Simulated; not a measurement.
## C₃H₇ClMgO: molecular dynamics

System: C₃H₇ClMgO.
Method: UKS PBE-d3bjatm/6-31G*.

The geometry comes from this level: PBE0-D4/def2-TZVP. Figures and captions count atoms from 1; the log counts them from 0 in places.

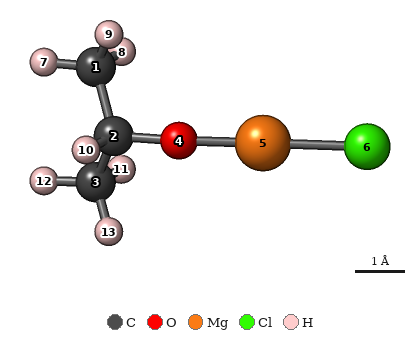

Figure 1. The structure as given in the input (ball-and-stick view, seen at a tilt; atoms are numbered from 1 in the order of the input). Sticks mark near contacts. Bond lengths as drawn: Cl–Mg 2.18 Å, C–C 1.52 Å, C–H 1.09 to 1.10 Å, C–O 1.39 Å and Mg–O 1.75 Å.

Summary:

```csv
quantity,value
outcome,finished
mean temperature over the second half,249 K
trajectory,"30 steps, 60 fs"
ensemble,nvt_nose_hoover
temperature in the input,500 K
time step,2 fs
potential energy (last step),−23226.1992 eV
mean-field energy (last step),−23225.9311 eV
dispersion energy (last step),−0.2681 eV
SCF solution under orbital rotations (last step),stable
largest force (length of the vector) (last step),1.770 eV/Å
dipole moment (last step),2.96 D
hardware,"4 threads of Arm Neoverse V1, 23 GiB of memory available, shared host"
wall time,76 s (CPU time 4.8 min)
peak memory,0.21 GiB
```

Notes:

So short a trajectory is not equilibrated. The mean temperature stays far from the 500 K of the thermostat over the second half: the run isn't equilibrated.

The input:
```yaml
crystal:
  periodic: [false, false, false]
  atoms:
    - {symbol: C, position_ang: [-0.673590, -0.500871, 1.293550]}
    - {symbol: C, position_ang: [0.412487, 0.060431, 0.390524]}
    - {symbol: C, position_ang: [1.064411, -1.034741, -0.437503]}
    - {symbol: O, position_ang: [-0.101767, 1.049991, -0.431165]}
    - {symbol: Mg, position_ang: [-0.876619, 2.165212, -1.537551]}
    - {symbol: Cl, position_ang: [-1.817177, 3.578246, -2.899987]}
    - {symbol: H, position_ang: [-0.272095, -1.249721, 1.981421]}
    - {symbol: H, position_ang: [-1.456201, -0.972879, 0.691402]}
    - {symbol: H, position_ang: [-1.128437, 0.298009, 1.883570]}
    - {symbol: H, position_ang: [1.189889, 0.504226, 1.034229]}
    - {symbol: H, position_ang: [0.318122, -1.517992, -1.075736]}
    - {symbol: H, position_ang: [1.517454, -1.799260, 0.199213]}
    - {symbol: H, position_ang: [1.843922, -0.614953, -1.077266]}
basis:
  gaussian: {orbitals: "6-31G*"}
magnetization: {spin_polarized: true, initial_magnetization: 0}
hamiltonian: {xc: {name: PBE}, dispersion: d3bjatm}
md: {timestep: 2 fs, n_steps: 30, ensemble: nvt_nose_hoover, temperature: 500, initial_velocities: maxwell_boltzmann, seed: 473}
```

Command:
```bash
dft run in.yaml --threads 4 --pin off --events-out ev --progress --plain --max-ram 11315MiB
```

The program's output:
```
Functional definition: PBE
  name "PBE"
  cite "Perdew, Burke & Ernzerhof, Phys. Rev. Lett. 77, 3865 (1996) doi:10.1103/PhysRevLett.77.3865"
  parent pbe
  parameter kappa = 0.804
  parameter beta = 0.06672455060314922
  exchange = pbe_x(kappa = kappa, mu = beta*pi^2/3)
  correlation = pbe_c(beta = beta)
1381 factors; their error is unknown
mean field evaluation 1: about -23212.3594 eV, gradient 5.6e1 eV
mean field evaluation 2: about -23089.0782 eV, gradient 1.5e2 eV
mean field evaluation 4: about -23226.0096 eV, gradient 9.2e0 eV
mean field evaluation 8: about -23226.3935 eV, gradient 3.4e-1 eV
mean field evaluation 16: about -23226.2992 eV, gradient 2.5e-4 eV
mean field -23226.29917801 eV, -853.5507514407 hartree, gradient 2.3e-5 eV, S^2 0.000000; 0 other end points of the search recorded, 0 dependent functions left out
the calculation of the forces begins
reference -23226.29922782 eV, -853.5507532711 hartree; 31, 31 occupied and 81, 81 virtual orbitals, 1381 factors
md step     0: t =     0.00 fs  T =   500.0 K  F+E_penalty+E_count = -23226.56626731 eV  E_kin = 0.710930 eV  conserved = -23225.85533731 eV  (31 SCF iters)
these checks for a lower state are left out or cut short: starts, cluster_reference, orbital_swaps, neighbouring_geometries, increment
1381 factors; their error is unknown
mean field -23226.00048890 eV, -853.5397748185 hartree, gradient 2.1e-5 eV, S^2 0.000000; 0 other end points of the search recorded, 0 dependent functions left out
the calculation of the forces begins
reference -23226.00053868 eV, -853.5397766479 hartree; 31, 31 occupied and 81, 81 virtual orbitals, 1381 factors
md step     1: t =     2.00 fs  T =   349.8 K  F+E_penalty+E_count = -23226.26976407 eV  E_kin = 0.497303 eV  conserved = -23225.77247631 eV  (30 SCF iters, 3 dispersion substeps)
[... from here on the SCF iterations and repeated set-up lines of each step are left out, up to the last step ...]
md step     2: t =     4.00 fs  T =   313.2 K  F+E_penalty+E_count = -23226.28251706 eV  E_kin = 0.445373 eV  conserved = -23225.83727394 eV  (32 SCF iters, 3 dispersion substeps)
md step     3: t =     6.00 fs  T =   208.9 K  F+E_penalty+E_count = -23226.09295895 eV  E_kin = 0.297079 eV  conserved = -23225.79621068 eV  (32 SCF iters, 3 dispersion substeps)
md step     4: t =     8.00 fs  T =   213.5 K  F+E_penalty+E_count = -23226.09037798 eV  E_kin = 0.303637 eV  conserved = -23225.78737458 eV  (31 SCF iters, 3 dispersion substeps)
md step     5: t =    10.00 fs  T =   403.7 K  F+E_penalty+E_count = -23226.40698653 eV  E_kin = 0.574054 eV  conserved = -23225.83420267 eV  (32 SCF iters, 3 dispersion substeps)
md step     6: t =    12.00 fs  T =   425.0 K  F+E_penalty+E_count = -23226.42166239 eV  E_kin = 0.604329 eV  conserved = -23225.81955855 eV  (32 SCF iters, 3 dispersion substeps)
md step     7: t =    14.00 fs  T =   376.5 K  F+E_penalty+E_count = -23226.34528274 eV  E_kin = 0.535288 eV  conserved = -23225.81321983 eV  (32 SCF iters, 3 dispersion substeps)
md step     8: t =    16.00 fs  T =   298.5 K  F+E_penalty+E_count = -23226.24049043 eV  E_kin = 0.424445 eV  conserved = -23225.82021001 eV  (32 SCF iters, 3 dispersion substeps)
md step     9: t =    18.00 fs  T =   157.3 K  F+E_penalty+E_count = -23225.99951633 eV  E_kin = 0.223631 eV  conserved = -23225.78078739 eV  (32 SCF iters, 3 dispersion substeps)
md step    10: t =    20.00 fs  T =   229.5 K  F+E_penalty+E_count = -23226.12994133 eV  E_kin = 0.326355 eV  conserved = -23225.80927004 eV  (31 SCF iters, 3 dispersion substeps)
md step    11: t =    22.00 fs  T =   317.9 K  F+E_penalty+E_count = -23226.26883281 eV  E_kin = 0.451969 eV  conserved = -23225.82382342 eV  (31 SCF iters, 3 dispersion substeps)
md step    12: t =    24.00 fs  T =   322.3 K  F+E_penalty+E_count = -23226.24515575 eV  E_kin = 0.458194 eV  conserved = -23225.79555321 eV  (30 SCF iters, 3 dispersion substeps)
md step    13: t =    26.00 fs  T =   350.2 K  F+E_penalty+E_count = -23226.32865789 eV  E_kin = 0.497888 eV  conserved = -23225.84121860 eV  (32 SCF iters, 3 dispersion substeps)
md step    14: t =    28.00 fs  T =   233.3 K  F+E_penalty+E_count = -23226.11575934 eV  E_kin = 0.331654 eV  conserved = -23225.79627733 eV  (32 SCF iters, 3 dispersion substeps)
md step    15: t =    30.00 fs  T =   192.6 K  F+E_penalty+E_count = -23226.06429983 eV  E_kin = 0.273904 eV  conserved = -23225.80395844 eV  (32 SCF iters, 3 dispersion substeps)
md step    16: t =    32.00 fs  T =   227.4 K  F+E_penalty+E_count = -23226.12426444 eV  E_kin = 0.323353 eV  conserved = -23225.81600131 eV  (31 SCF iters, 3 dispersion substeps)
md step    17: t =    34.00 fs  T =   244.3 K  F+E_penalty+E_count = -23226.14284802 eV  E_kin = 0.347380 eV  conserved = -23225.81242926 eV  (32 SCF iters, 3 dispersion substeps)
md step    18: t =    36.00 fs  T =   295.2 K  F+E_penalty+E_count = -23226.21846642 eV  E_kin = 0.419733 eV  conserved = -23225.81800345 eV  (32 SCF iters, 3 dispersion substeps)
md step    19: t =    38.00 fs  T =   281.7 K  F+E_penalty+E_count = -23226.19152453 eV  E_kin = 0.400467 eV  conserved = -23225.81294657 eV  (34 SCF iters, 3 dispersion substeps)
md step    20: t =    40.00 fs  T =   222.2 K  F+E_penalty+E_count = -23226.09094916 eV  E_kin = 0.315968 eV  conserved = -23225.79929697 eV  (32 SCF iters, 3 dispersion substeps)
md step    21: t =    42.00 fs  T =   220.0 K  F+E_penalty+E_count = -23226.09568579 eV  E_kin = 0.312779 eV  conserved = -23225.80950426 eV  (32 SCF iters, 3 dispersion substeps)
md step    22: t =    44.00 fs  T =   248.2 K  F+E_penalty+E_count = -23226.12877698 eV  E_kin = 0.352870 eV  conserved = -23225.80508524 eV  (32 SCF iters, 3 dispersion substeps)
md step    23: t =    46.00 fs  T =   262.1 K  F+E_penalty+E_count = -23226.15262072 eV  E_kin = 0.372736 eV  conserved = -23225.81203916 eV  (32 SCF iters, 3 dispersion substeps)
md step    24: t =    48.00 fs  T =   264.2 K  F+E_penalty+E_count = -23226.16378235 eV  E_kin = 0.375597 eV  conserved = -23225.82357102 eV  (31 SCF iters, 3 dispersion substeps)
md step    25: t =    50.00 fs  T =   251.8 K  F+E_penalty+E_count = -23226.12881516 eV  E_kin = 0.358065 eV  conserved = -23225.80946022 eV  (32 SCF iters, 3 dispersion substeps)
md step    26: t =    52.00 fs  T =   215.1 K  F+E_penalty+E_count = -23226.07791129 eV  E_kin = 0.305870 eV  conserved = -23225.81390763 eV  (32 SCF iters, 3 dispersion substeps)
md step    27: t =    54.00 fs  T =   216.3 K  F+E_penalty+E_count = -23226.05319379 eV  E_kin = 0.307529 eV  conserved = -23225.79060300 eV  (31 SCF iters, 3 dispersion substeps)
md step    28: t =    56.00 fs  T =   286.0 K  F+E_penalty+E_count = -23226.20513632 eV  E_kin = 0.406588 eV  conserved = -23225.84724230 eV  (32 SCF iters, 3 dispersion substeps)
md step    29: t =    58.00 fs  T =   250.5 K  F+E_penalty+E_count = -23226.08331360 eV  E_kin = 0.356170 eV  conserved = -23225.77999901 eV  (32 SCF iters, 3 dispersion substeps)
these checks for a lower state are left out or cut short: starts, cluster_reference, orbital_swaps, neighbouring_geometries, increment
1381 factors; their error is unknown
mean field -23225.93108793 eV, -853.5372243798 hartree, gradient 9.0e-6 eV, S^2 0.000000; 0 other end points of the search recorded, 0 dependent functions left out
the calculation of the forces begins
reference -23225.93113770 eV, -853.5372262091 hartree; 31, 31 occupied and 81, 81 virtual orbitals, 1381 factors
1381 factors; their error is unknown
mean field evaluation 256: about -23086.6283 eV, gradient 1.4e2 eV
mean field -23225.93108793 eV, -853.5372243798 hartree, gradient 2.1e-5 eV, S^2 0.000000; 1 other end points of the search recorded, 0 dependent functions left out
the calculation of the forces begins
reference -23225.93113770 eV, -853.5372262091 hartree; 31, 31 occupied and 81, 81 virtual orbitals, 1381 factors
md step    30: t =    60.00 fs  T =   308.6 K  F+E_penalty+E_count = -23226.19917981 eV  E_kin = 0.438851 eV  conserved = -23225.81769390 eV  (33 SCF iters, 3 dispersion substeps)
```

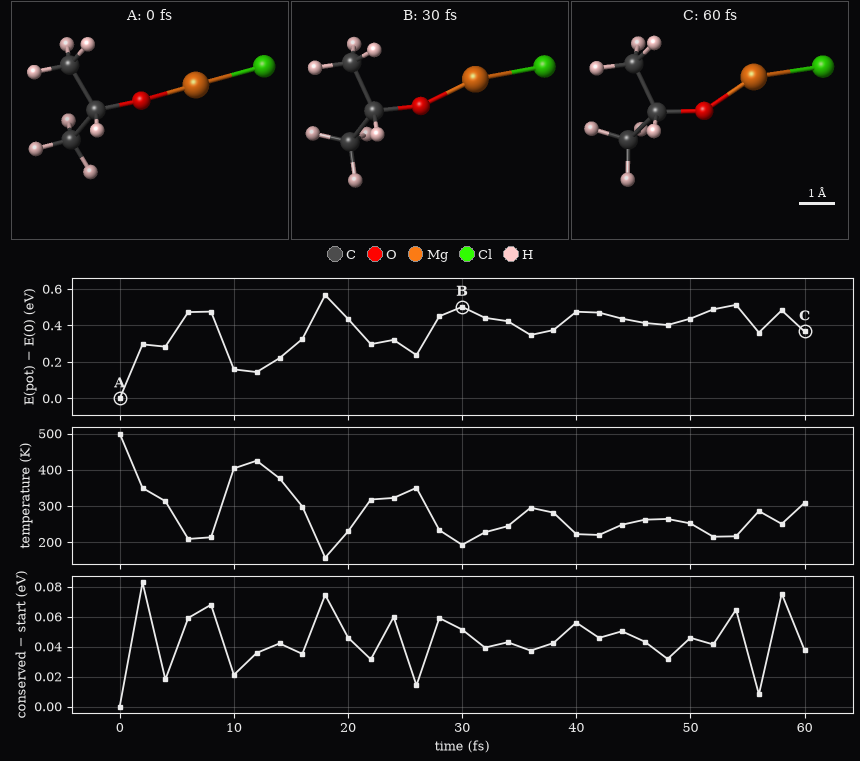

Figure 2. Frames of the molecular dynamics (ball-and-stick, seen at a tilt) above the curves, on which the letters mark them. The trajectory kept here has 31 frames over 60 fs. The temperature starts at 500 K, ranges from 157 to 500 K and averages 249 K over the second half. The potential energy ends 0.367 eV above its first value. The conserved quantity stays within 0.083 eV. After an unweighted best fit of the last frame on the first, the root-mean-square displacement is 0.33 Å, and H13 has moved furthest (0.67 Å).

```
Total energy: -23226.19922959 eV, -853.5470784041 hartree
Atom 0 at    -0.761925    -0.432771     1.150925 Å, force    -0.773655     0.647541    -0.607124 eV/Å
Atom 1 at     0.448369     0.064563     0.318122 Å, force     0.941146    -0.510315     1.409440 eV/Å
Atom 2 at     1.056017    -1.138147    -0.450197 Å, force    -0.016790    -0.193371    -1.295283 eV/Å
Atom 3 at     0.202050     1.176544    -0.448587 Å, force    -0.807770     0.595861    -0.948237 eV/Å
Atom 4 at    -1.041865     2.194187    -1.305965 Å, force     0.303199     0.005788    -0.405009 eV/Å
Atom 5 at    -1.806433     3.518747    -2.957671 Å, force     0.033596    -0.238576     0.425001 eV/Å
Atom 6 at    -0.430935    -1.240455     1.863604 Å, force    -0.593446     0.421116    -0.562546 eV/Å
Atom 7 at    -1.572077    -0.758283     0.394736 Å, force     0.831031    -0.102918     1.060068 eV/Å
Atom 8 at    -1.215611     0.433675     1.729669 Å, force     0.457283    -0.724725    -0.306436 eV/Å
Atom 9 at     1.215051     0.415281     1.054494 Å, force    -0.018699    -0.413227     0.135998 eV/Å
Atom 10 at     0.465051    -1.273498    -1.432870 Å, force     0.939548     0.276847     0.936556 eV/Å
Atom 11 at     0.873092    -2.075191     0.098253 Å, force     0.082682    -0.049826     0.203425 eV/Å
Atom 12 at     2.187496    -1.097405    -0.636436 Å, force    -1.378124     0.285806    -0.045853 eV/Å
Dipole moment:    -0.116447    -0.293235     0.528479 e Å
```

Trajectory as extended XYZ (Å, eV, eV/Å), 8 of the 31 frames kept, from step=0 to step=30:
```
13
Properties=species:S:1:pos:R:3:forces:R:3 step=0 time_fs=0.0 energy=-23226.56627 temperature=500.0
C    -0.6736   -0.5009    1.2935   -0.0191  -0.0055   0.0387
C     0.4125    0.0604    0.3905    0.0682  -0.1407   0.1140
C     1.0644   -1.0347   -0.4375    0.0345  -0.0215  -0.0156
O    -0.1018    1.0500   -0.4312    0.0057   0.1783  -0.0546
Mg   -0.8766    2.1652   -1.5376   -0.0611   0.0307  -0.0692
Cl   -1.8172    3.5782   -2.9000   -0.1624   0.2472  -0.2366
H    -0.2721   -1.2497    1.9814    0.1200  -0.2546   0.2402
H    -1.4562   -0.9729    0.6914   -0.2596  -0.1514  -0.1973
H    -1.1284    0.2980    1.8836   -0.1653   0.2647   0.1973
H     1.1899    0.5042    1.0342    0.2640   0.1414   0.2211
H     0.3181   -1.5180   -1.0757   -0.2438  -0.1564  -0.2132
H     1.5175   -1.7993    0.1992    0.1592  -0.2662   0.2011
H     1.8439   -0.6150   -1.0773    0.2596   0.1339  -0.2260
13
Properties=species:S:1:pos:R:3:forces:R:3 step=4 time_fs=8.0 energy=-23226.09038 temperature=213.5
C    -0.6990   -0.4676    1.3027    0.4052  -0.6196  -1.4572
C     0.3963    0.0453    0.3830    3.2712   1.1723   1.3086
C     1.0873   -1.0412   -0.4427   -0.5912   0.1572  -2.0349
O    -0.0596    1.0311   -0.4298   -0.9647   1.1373  -1.1888
Mg   -0.9060    2.1693   -1.4936    0.0312  -0.1174  -0.0093
Cl   -1.8151    3.5738   -2.9151   -0.0647   0.0942  -0.0572
H    -0.2658   -1.2832    1.9104   -0.4205   0.2330   0.3862
H    -1.4022   -0.9355    0.5299   -0.0228   0.5652   1.2750
H    -1.0734    0.4123    1.8599   -0.4048  -0.6144   0.0574
H     1.2916    0.6093    0.9792   -1.5151  -1.4369  -0.2915
H     0.3430   -1.3518   -1.2686    0.7208   0.1769   0.8966
H     1.3113   -1.9343    0.1369    0.4068  -0.3283   0.2284
H     1.9960   -0.6494   -1.0187   -0.8514  -0.4195   0.8866
13
Properties=species:S:1:pos:R:3:forces:R:3 step=9 time_fs=18.0 energy=-23225.99952 temperature=157.3
C    -0.6958   -0.4499    1.2675   -2.3082  -0.4721   0.7741
C     0.4758    0.0406    0.4033   -0.6284   0.2868   0.8745
C     1.0858   -1.0691   -0.4765    0.8077   0.7672  -0.8274
O    -0.0369    1.0532   -0.4698    1.4679  -0.8596   1.5273
Mg   -0.9439    2.1746   -1.4421   -0.3796   0.6174  -0.6391
Cl   -1.8140    3.5701   -2.9351    0.0111  -0.0951   0.1491
H    -0.4743   -1.2242    2.0387    0.4228  -0.0732  -0.5402
H    -1.6443   -0.8136    0.7234    1.4306   0.0417  -0.0896
H    -1.1927    0.3229    1.9100    0.7830   0.3873  -0.3859
H     1.2673    0.3878    1.2441   -1.1015  -0.0839  -1.9453
H     0.4319   -1.2125   -1.4119    0.9196   0.1563   1.0893
H     1.2069   -2.0247    0.0393   -0.1759  -0.3007   0.2689
H     2.1540   -0.7409   -0.7366   -1.2491  -0.3721  -0.2558
13
Properties=species:S:1:pos:R:3:forces:R:3 step=13 time_fs=26.0 energy=-23226.32866 temperature=350.2
C    -0.7434   -0.4451    1.2738    0.9692  -0.0264  -0.1319
C     0.4730    0.0214    0.4127   -1.3365  -0.3886  -1.6635
C     1.1018   -1.0806   -0.4791    0.4274  -0.0503  -0.2224
O     0.0256    1.0523   -0.4577    0.0013   0.3301   0.1590
Mg   -0.9818    2.1915   -1.4147    0.2779  -0.2150   0.0176
Cl   -1.8131    3.5658   -2.9488   -0.0054  -0.0822   0.1631
H    -0.4412   -1.2646    1.9766   -0.1952   0.4565  -0.1680
H    -1.5622   -0.8505    0.6135    0.4104   0.5806   0.4829
H    -0.9929    0.4855    1.8453   -0.5605  -0.7496  -0.1661
H     1.2401    0.4443    1.0441    0.5729   0.2101   0.7744
H     0.5852   -1.1227   -1.4685   -0.1236  -0.0752   0.5503
H     1.0474   -2.0766    0.0089    0.1578   0.1379  -0.1653
H     2.1731   -0.8517   -0.7415   -0.5956  -0.1279   0.3698
13
Properties=species:S:1:pos:R:3:forces:R:3 step=17 time_fs=34.0 energy=-23226.14285 temperature=244.3
C    -0.7391   -0.4344    1.2684    1.5023   0.6548  -0.4664
C     0.4375    0.0022    0.3746    0.2997  -0.2555  -0.1147
C     1.1187   -1.0947   -0.4731   -1.4980  -0.9691   1.3697
O     0.0898    1.0627   -0.4391   -1.3221   1.4915  -1.4376
Mg   -1.0136    2.2042   -1.3879    0.7135  -0.6858   0.3060
Cl   -1.8123    3.5599   -2.9596   -0.0023  -0.0932   0.2104
H    -0.4296   -1.2402    1.9394   -0.2303  -0.1716   0.2811
H    -1.4793   -0.7374    0.5649   -1.3330  -0.6948  -0.5009
H    -1.0740    0.4688    1.7961   -0.1585  -0.1283   0.3067
H     1.2002    0.4251    0.9790    1.2349   0.2795   1.5229
H     0.6087   -1.0866   -1.4045   -0.6312  -0.0874  -1.4718
H     0.9552   -2.1165   -0.0558    0.2543   0.2989   0.0519
H     2.1591   -0.9477   -0.6537    1.1708   0.3611  -0.0571
13
Properties=species:S:1:pos:R:3:forces:R:3 step=21 time_fs=42.0 energy=-23226.09569 temperature=220.0
C    -0.7149   -0.4172    1.2227   -1.6394  -0.6868  -0.0934
C     0.4521    0.0040    0.3578    1.0848   0.8796   1.9131
C     1.0954   -1.1290   -0.4695   -0.8982  -0.0696   0.4122
O     0.1163    1.1161   -0.4591    0.2677  -0.4310   0.4511
Mg   -1.0297    2.2020   -1.3547    0.3428  -0.1267  -0.1872
Cl   -1.8114    3.5521   -2.9667    0.0408  -0.2199   0.3643
H    -0.5343   -1.2114    1.9492    0.6266  -0.4987   0.0462
H    -1.5888   -0.7677    0.6496    0.0228  -0.3330  -0.6120
H    -1.2015    0.3364    1.8395    0.4338   1.0824   0.1856
H     1.2550    0.2770    1.2227   -1.0414   0.0828  -1.8185
H     0.6363   -1.1124   -1.4636    0.0286  -0.1328  -0.2982
H     0.9693   -2.1438   -0.0359   -0.1497   0.2942   0.0692
H     2.1538   -0.9503   -0.5270    0.8806   0.1594  -0.4324
13
Properties=species:S:1:pos:R:3:forces:R:3 step=26 time_fs=52.0 energy=-23226.07791 temperature=215.1
C    -0.7774   -0.4321    1.1804    1.7837   0.0794  -0.3910
C     0.4646    0.0325    0.3667    0.9087   0.9385  -0.1990
C     1.0617   -1.1515   -0.4657    0.0753   0.3091   0.3887
O     0.1600    1.1664   -0.4646    0.1745  -0.9394   0.6081
Mg   -1.0382    2.1948   -1.3198    0.0586   0.2427  -0.5656
Cl   -1.8093    3.5368   -2.9667    0.0626  -0.2911   0.4682
H    -0.3846   -1.2269    1.8337   -0.3823  -0.0727   0.3564
H    -1.5683   -0.8727    0.5348    0.0778   0.4947   0.1830
H    -1.0192    0.4539    1.7703   -0.8967  -0.0323   0.2802
H     1.3486    0.4259    1.1100   -1.9126  -1.0058  -1.1332
H     0.7080   -1.2297   -1.5089   -0.5769   0.0989   0.2256
H     0.9065   -2.1157    0.0707    0.0916   0.2553  -0.2815
H     2.1326   -0.9870   -0.5796    0.5358  -0.0773   0.0601
13
Properties=species:S:1:pos:R:3:forces:R:3 step=30 time_fs=60.0 energy=-23226.19918 temperature=308.6
C    -0.7619   -0.4328    1.1509   -0.7737   0.6475  -0.6071
C     0.4484    0.0646    0.3181    0.9411  -0.5103   1.4094
C     1.0560   -1.1381   -0.4502   -0.0168  -0.1934  -1.2953
O     0.2021    1.1765   -0.4486   -0.8078   0.5959  -0.9482
Mg   -1.0419    2.1942   -1.3060    0.3032   0.0058  -0.4050
Cl   -1.8064    3.5187   -2.9577    0.0336  -0.2386   0.4250
H    -0.4309   -1.2405    1.8636   -0.5934   0.4211  -0.5625
H    -1.5721   -0.7583    0.3947    0.8310  -0.1029   1.0601
H    -1.2156    0.4337    1.7297    0.4573  -0.7247  -0.3064
H     1.2151    0.4153    1.0545   -0.0187  -0.4132   0.1360
H     0.4651   -1.2735   -1.4329    0.9395   0.2768   0.9366
H     0.8731   -2.0752    0.0983    0.0827  -0.0498   0.2034
H     2.1875   -1.0974   -0.6364   -1.3781   0.2858  -0.0459
```
